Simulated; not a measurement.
# K2MoO4 (C2/m): H_O, q = +2, part 2 of 2

Aim: the structure, spin and electronic states of H_O in K2MoO4 (C2/m) with charge +2. The model is a cell of 56 host atoms with 1 O taken out and 1 H put in.

Plane-wave PAW DFT, PBEsol; relaxation and single points of a defect supercell at fixed charge in a uniform background.

So far: The structure; Relaxation, PBEsol.

**2. Relaxation, PBEsol (continued)**

Level of this step: plane-wave PAW DFT, PBEsol; relaxation of all atoms of a defect supercell at fixed charge in a uniform background.

Relaxation path:

```tsv
step	energy less that of the first step (eV)	largest force component (eV/Å)
1	0.0000	4.4051
2	-1.4869	1.0909
3	-1.6400	0.2824
4	-1.6766	0.1104
5	-1.6841	0.0355
6	-1.6858	0.0192
7	-1.6868	0.0159
8	-1.6873	0.0126
9	-1.6875	0.0107
```

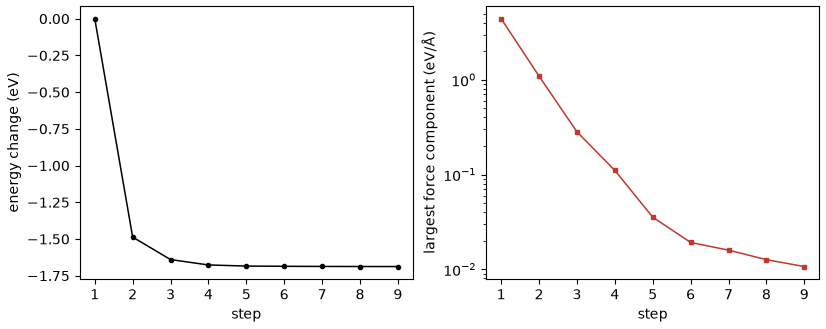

Energy and largest force along the relaxation.

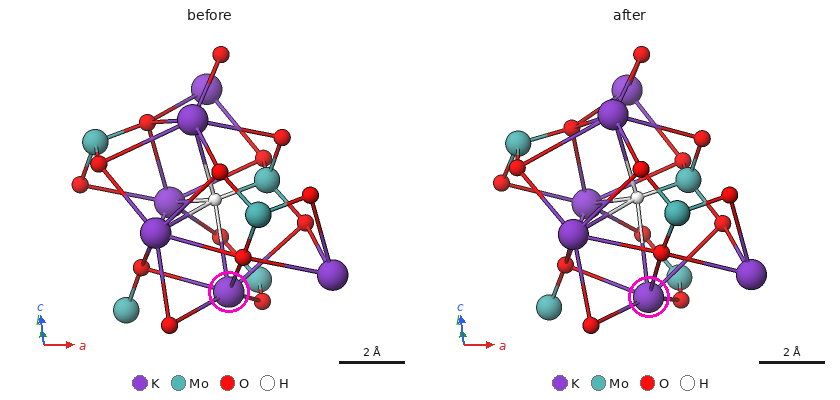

Before and after: the atoms that start within 5 Å of the centre. K5, which moves most, is ringed if it is among them.

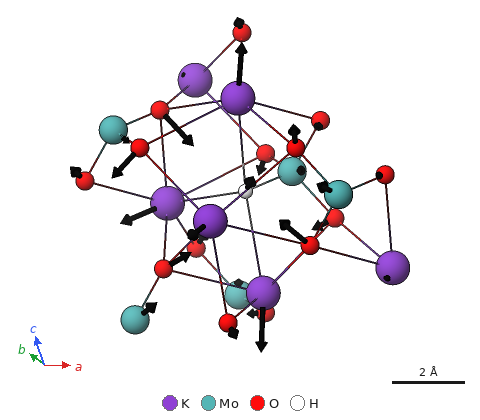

Displacements in the relaxation from the typed sites near the centre, exaggerated, the mean shift taken out; the longest in the cell stands for 0.21 Å.

The atoms that moved most (Å, from the sites as typed, ahead of the random displacement, the mean shift of all atoms taken out):

```tsv
atom	dx	dy	dz	length
K5	-0.138	-0.149	0.042	0.207
O25	0.196	-0.002	0.063	0.205
K14	0.082	0.132	-0.134	0.205
O38	-0.201	-0.010	0.013	0.202
K9	0.098	-0.151	0.072	0.194
O52	-0.017	-0.156	-0.011	0.157
K1	-0.038	-0.104	-0.106	0.154
O50	0.086	-0.118	0.041	0.152
```

The largest force component ends at 0.0107 eV/Å, within the tolerance of 0.02 eV/Å. The energy fell by 1.69 eV, counted from the randomly displaced start.

Neighbours of H29 at the end:

```tsv
atom	distance (Å)
Mo23	1.740
O55	2.746
O43	2.803
O36	2.811
K9	2.924
K1	2.999
O25	3.021
O38	3.086
K14	3.096
O33	3.123
K5	3.126
```

**3. Levels and charges at this geometry**

Defect states can disperse in a cell of this size, so the energy is taken again at a 2×2×2 shifted mesh, on the relaxed structure. This run also reports how far each state near the gap is spread, and the spin density at the nuclei.

The sampling is now a 2×2×2 shifted mesh.

Contents of qp2_M1.point/input.yaml:

```yaml
crystal:
  checkpoint: "../qp2_M1.relax_smeared.run"
  host: checkpoint
total_charge: 2
basis:
  ecutwfc: 420
  xc_grid: 2
hamiltonian:
  xc: pbesol
kpoints:
  mp_grid: { grid: [2, 2, 2], shift: [0.5, 0.5, 0.5] }
magnetization:
  spin_polarized: true
  initial_magnetization: 1
  spin_locking: { lock_magnetization: hard }
scf:
  occupations: { method: fermi_dirac, width: 0.01 }
  max_iter: 60
output:
  forces: true
  eigenvalues: true
  charged_corrections:
    epsilon: [2.71, 2.75, 2.72]
    static_epsilon: [[6.43, 0.0, -0.24], [0.0, 13.84, 0.0], [-0.24, 0.0, 5.46]]
    defect_position: [0.346946, 0.727723, 0.414362]
  eigenstates: { localisation: true }
  populations: true
  efg: {}
checkpoint:
  read: "../qp2_M1.relax_smeared.run"
  write: "../qp2_M1.point.run"
  compress: false
  write_wavefunctions: false
  write_every: 100000
```

On the command line:

```console
$ dft run input.yaml --threads 4 --pin off --max-ram 7536MiB --backend cpu --events-out ev --progress --plain --runs-dir out
```

Numbers of over 12 decimals in the logs are rounded to 6 here.

The program printed:

```text
[...]
crystal.checkpoint: the structure is that of <dir>, a `relax` run, at its step 9: its result, under pbesol at a charge of 2 e; 56 atoms read, 0 with a starting moment; crystal.structure_sha256 for this input is
Mo: output.efg is read without spin–orbit coupling, which moves field gradients at and beside such atoms by some per cent and up to a factor of two; PAW files take it under magnetization.noncollinear and magnetization.spin_orbit
[...]
Crystal: 56 atoms, lattice volume = 1005.578 Å³
Basis set: ecut = 420 eV, 19613 PW (Γ), exchange–correlation on 144×160×192 points (8 copies of the dense FFT grid, shifted against one another)
Bands: 277, of which v1, the nominal top of the filled ones, is band 221 counted from 1 (220 counted from 0)
Symmetry: 1 space group operations
[...]
k-points: 4 of 8 (time reversal used)
[...]
Stability of the state it starts from, as read at its close in the collinear treatment: not read negative (Ritz values of 1 − χ₀K, real part plus size of imaginary part, from 0.96 to 1.1, by its mixing steps under no symmetry); [...]
Starting moments: Σ|m| = 1 μB on 56 of 56 sites; this step starts from the density that it was given
[...]
iter 1 solved again at ethr=2.29e-6 eV; its pass at ethr=3.10e-3 eV (dr2=1.01e-2 eV) is discarded
SCF iter   1: F=—  HF=-80884.023022 eV  |F-HF|=—  |Δ(HF+E_count)|=         —  Δρ=8.76e-4 (↑4.49e-5 ↓8.76e-4)  dr2=9.13e-3  dr2_m=1.76e-3  M=1.000 μB ∫|m|=1.246 μB  β_m=0.30  ethr=2.29e-6  ⟨swp⟩=4.2  Hψ=13414  notcnv=0
[...]
spin=Collinear: Kerker preconditioning applied to the charge; magnetization (m = ρ↑ − ρ↓) channel mixes plain (no charge-response kernel on spin).
SCF iter   2: F=—  HF=-80884.022520 eV  |F-HF|=—  |Δ(HF+E_count)|=   5.02e-4  Δρ=4.67e-4 (↑1.94e-4 ↓4.67e-4)  dr2=2.03e-3  dr2_m=6.08e-4  M=1.000 μB ∫|m|=1.247 μB  β_m=0.33  ethr=2.07e-6  ⟨swp⟩=1.0  Hψ=2216  notcnv=0
[...]
SCF iter  19: F=-80884.022596 eV  HF=-80884.022596 eV  |F-HF|=3.54e-9  |Δ(HF+E_count)|=   1.94e-9  Δρ=2.85e-7 (↑2.56e-7 ↓2.85e-7)  dr2=6.88e-9  dr2_m=1.92e-10  M=1.000 μB ∫|m|=1.248 μB  ethr=5.73e-12  ⟨swp⟩=2.0  Hψ=3600  notcnv=0
SCF 1 converged in 19 iterations: F = -80884.022596 eV  dr2 = 6.88e-9
[...]
SCF converged after 19 iterations
[...]
Magnetization: 1.0000 μB (221.0000 up, 220.0000 down)
Absolute magnetization: 1.2486 μB (∫|ρ↑−ρ↓|, with the PAW one-centre terms)
[...]
Per-site moments (μB) at R_I (Å): [(-0.000111796, 1.081426), (-0.000189839, 1.111013), (-0.000121005, 1.117912), [... 53 left out ...]
Free energy (F): -80884.022596 eV
[...]
Internal energy: -80884.014583 eV  (E = F + TS)
E sigma→0 (E₀):  -80884.018589 eV
Entropy (-TS):   -0.008012 eV (-0.143 meV/atom)
Fermi energy:    3.364558 (↑ 4.931806, ↓ 3.364499) eV
[...]
--- Forces (eV/Å), atoms counted from 1 ---
  atom   1  K     -0.00104043     0.00099846    -0.00719032
  atom   2  K     -0.00496542     0.00882962    -0.00101219
  [... 2 atoms left out ...]
  atom   5  K     -0.00180908    -0.00165572     0.00450607
  [... 3 atoms left out ...]
  atom   9  K      0.00484247     0.00072946     0.00542038
  [... 13 atoms left out ...]
  atom  23  Mo     0.00352793    -0.00788517     0.01154252
  [... 1 atom left out ...]
  atom  25  O     -0.00055687    -0.02693997     0.01797479
  [... 3 atoms left out ...]
  atom  29  H     -0.00299510    -0.00347213    -0.00216224
  [... 3 atoms left out ...]
  atom  33  O      0.00323647     0.02066558    -0.01358103
  [... 2 atoms left out ...]
  atom  36  O     -0.00992487     0.00411328     0.00038781
  [... 6 atoms left out ...]
  atom  43  O      0.00293487     0.00707167    -0.01204873
  [... 11 atoms left out ...]
  atom  55  O      0.00678141     0.00446953    -0.00235586
  [... 1 atom left out ...]
  max |Σ_I F_I| component: 9.38e-6 eV/Å
--- PAW observables at the nuclei: V_zz in 10²¹ V/m², potentials from the cell's mean, atoms counted from 1 ---
  atom   1  K  V_zz =    -1.881353   η = 0.9780   by run symmetry: allowed
            electrostatic potential = -2065.139763 V   contact ρ = 34665.014249 e/Å³   contact ρ_s (e/Å³): all electrons -0.007796, valence -0.007766
  [... 6 lines on atoms farther from the defect left out ...]
  atom   5  K  V_zz =    -2.058583   η = 0.6825   by run symmetry: allowed
[...]
atom   9  K  V_zz =    +2.144105   η = 0.6652   by run symmetry: allowed
[...]
atom  23  Mo V_zz =    +6.613819   η = 0.4312   by run symmetry: allowed
[...]
atom  25  O  V_zz =    +0.664351   η = 0.0773   by run symmetry: allowed
[...]
atom  29  H  V_zz =    +0.902068   η = 0.0600   by run symmetry: allowed
[...]
atom  33  O  V_zz =    +0.836399   η = 0.2629   by run symmetry: allowed
[...]
atom  36  O  V_zz =    +5.776345   η = 0.4519   by run symmetry: allowed
[...]
atom  43  O  V_zz =    +5.528944   η = 0.3581   by run symmetry: allowed
[...]
atom  55  O  V_zz =    +5.906452   η = 0.3851   by run symmetry: allowed
[...]
--- Charged-cell corrections in eV (Makov–Payne, q = +2.000 e, ε = [2.710, 2.750, 2.720] of the electrons, [[6.430, 0.000, -0.240], [0.000, 13.840, 0.000], [-0.240, 0.000, 5.460]] with the ions) ---
[...]
F Makov-Payne    = n/a  (the rows are of the electrons' constant alone; dft place-levels tells what screens the charge)
[...]
--- Band table (eV; the first three rows and the last of 8) ---
[...]
[... further k-points left out ...]
--- Löwdin populations: 56 sites ---
  site symbol       q [e]    m [muB]
     0      K      8.1796    -0.0006
     1      K      8.1819    -0.0007
  [... 2 atoms left out ...]
     4      K      8.1885    -0.0005
  [... 3 atoms left out ...]
     8      K      8.1855    -0.0004
  [... 13 atoms left out ...]
    22     Mo     12.5847    -0.0005
  [... 1 atom left out ...]
    24      O      6.6966     0.0159
  [... 3 atoms left out ...]
    28      H      1.2044     0.0002
  [... 3 atoms left out ...]
    32      O      6.6973     0.0279
  [... 2 atoms left out ...]
    35      O      6.5674     0.0020
  [... 6 atoms left out ...]
    42      O      6.5672     0.0007
  [... 11 atoms left out ...]
    54      O      6.5641     0.0006
  [... 1 atom left out ...]
  spilling = 0.005636 (of n_electrons = 441.000000)
```

It took 4 min on 4 threads of Arm Neoverse V2, shared host; peak memory 5.5 GiB.

Reading the cycles: dr2 is the Hartree energy of the density residual (eV), the measure of convergence; HF is the Harris–Foulkes estimate of the energy, which meets the free energy F at convergence.

Under PBEsol at a 2×2×2 shifted mesh the largest force component on this structure is 0.10 eV/Å, so it isn't at rest in these settings.

States next to the filling edge at the first k-point, on the run's own zero (eigenstates.tsv). The participation number counts the atoms that a state is spread over, of 56; bands count from 0.

```tsv
spin	band	energy (eV)	occupation	participation	largest share on	share
down	215	3.220	1.00	22.8	O39	0.08
down	216	3.256	1.00	22.4	O38	0.08
down	217	3.263	1.00	23.2	O50	0.11
down	218	3.302	1.00	23.7	O30	0.07
down	219	3.357	0.69	11.9	O31	0.16
down	220	3.369	0.38	15.4	O30	0.12
down	221	6.562	0.00	3.3	Mo23	0.49
down	222	6.703	0.00	3.3	Mo23	0.49
down	223	7.897	0.00	13.4	Mo22	0.21
down	224	7.958	0.00	19.6	Mo23	0.13
down	225	8.055	0.00	19.3	Mo19	0.10
up	215	3.152	1.00	14.2	O48	0.15
up	216	3.179	1.00	21.1	O52	0.11
up	217	3.196	1.00	15.9	O50	0.14
up	218	3.217	1.00	21.6	O50	0.10
up	219	3.245	1.00	19.6	O39	0.09
up	220	3.252	1.00	15.1	O31	0.10
up	221	6.562	0.00	3.3	Mo23	0.49
up	222	6.702	0.00	3.3	Mo23	0.49
up	223	7.894	0.00	13.4	Mo22	0.21
up	224	7.954	0.00	19.8	Mo23	0.13
up	225	8.036	0.00	16.3	Mo22	0.15
```

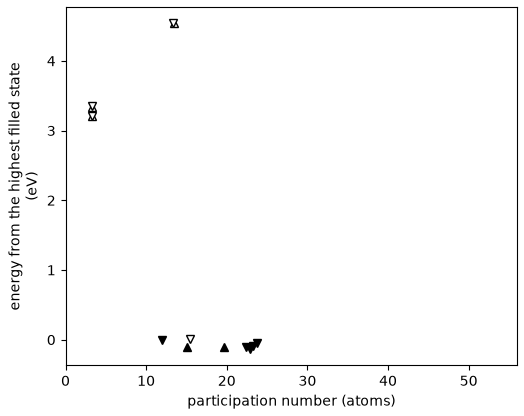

States next to the filling edge at the first k-point: energy against spread. Filled marks are occupied, open marks empty; triangles up and down are the spins.

Löwdin populations of the atoms near the centre, and their excess over far atoms of the same element, which can also hold differences between inequivalent host sites (the log counts sites from 0):

```tsv
atom	distance from the centre (Å)	electrons	excess
H29	0.09	1.204	-
Mo23	1.82	12.585	0.150
O55	2.83	6.564	-0.114
O43	2.84	6.567	-0.111
O36	2.88	6.567	-0.111
K1	2.91	8.180	-0.001
K9	2.93	8.186	0.005
O25	2.96	6.697	0.018
```

The largest moments in the atoms' spheres: O30 0.06, O31 0.05, O37 0.05, O51 0.05, O56 0.05, O27 0.04 μB.

Isotropic hyperfine couplings from the contact spin densities (Fermi contact term with core polarisation, no dipolar part), the largest:

```tsv
atom	isotope	distance from the centre (Å)	contact spin density (e/Å³)	A (MHz)
Mo24	95Mo	6.54	-0.108	4.7
Mo19	95Mo	5.86	-0.105	4.6
Mo21	95Mo	6.34	-0.0887	3.8
Mo17	95Mo	4.99	-0.0840	3.6
Mo20	95Mo	4.08	-0.0661	2.9
Mo22	95Mo	4.64	-0.0632	2.7
Mo18	95Mo	3.75	-0.0544	2.4
O30	17O	6.83	0.0190	-1.7
O37	17O	4.54	0.0157	-1.4
O31	17O	6.81	0.0152	-1.4
```

From the caveats of place-levels on the PBEsol run of this state at a 2×2×2 shifted mesh, each cut to its opening words:

- charge +2 (1 μB): it parts from the run at its places by a charge that spreads by about 2.6 Å along one vector (1.6 Å or more is wide), by its potential at epsilon [2.71, 2.75, [...]
- charge +2 (1 μB): a band-filling correction moves a carrier to the host's band edge, which changes its energy by -0.458 eV
- charge +2 (1 μB): its alignment with the host at atomic sites is doubtful: the mean over the far sites moves by +0.1057 eV from their farther parts to their nearer, more than [...]
- charge +2 (1 μB): its displacements don't fall off away from the defect: farther atoms stand 0.07 Å off the host's places

**4. Results**

- charge: +2
- total moment: 1.00 μB, locked in the input
- energy gained in the first finished relaxation of this state as set up: 1.69 eV, from the randomly displaced start
- largest displacement from the ideal sites: 0.21 Å
- neighbours of H29: Mo 1.74, O 2.75, O 2.80, O 2.81, K 2.92, K 3.00, O 3.02 Å
- move of H29 off its site: 0.09 Å
- states at the filling edge: filled in part
- largest moment in an atom's sphere: 0.06 μB on O30

At charge +2 the cell relaxes by 1.69 eV from its start (a figure that depends in part on that start) in its first finished relaxation; after the last one (PBEsol) atoms stand up to 0.21 Å from the ideal sites. place-levels (PBEsol) holds charge +2 at 1 μB, and puts (+2/+1) at 0.00 eV (with band filling) above the valence top, with a gap of 4.33 eV. The energy fell by 1.688 eV from the randomly displaced start; against the sites as typed, K5 ends farthest off, by 0.21 Å, once the mean shift is taken out. Against a neutral run at the same places, place-levels reads the difference in charge as wide (2.60 Å where it is widest against the cell, wide from 1.62 Å); the carrier so read can be that of either run. Under PBEsol at a 2×2×2 shifted mesh, some levels at the filling edge are filled in part, under a smearing of 0.01 eV. Under PBEsol at a 2×2×2 shifted mesh, the place-levels run that reads this state adds a band-filling term of -0.46 eV, which it does where it finds carriers beyond a band edge of the host. Under PBEsol the spin or a carrier reads as spread out; as far as it is, those hyperfine couplings shrink as the cell grows and aren't those of a centre alone. Fixed occupations did not converge here, and a width of 0.01 eV did. Limits: PBEsol makes the gap too small and tends to spread out bound carriers; force components of up to 0.10 eV/Å remain in a run at the final settings.

[Logs are printed without paths, hosts, clocks, repeated set-up lines and the standing remarks that a program may print on its own settings, such as how far it seeks lower states.]

[Hosts, paths, dates, database ids (printed as entryN), source tags and the programs' standing remarks are cut or masked in the printed files.]

[A defect's name tells the site on which it was built; relaxed atoms can leave that site.]

[For some hosts the program warned that the k-mesh of the response run may be too coarse for force constants and the static dielectric constant; such warnings are not shown here.]
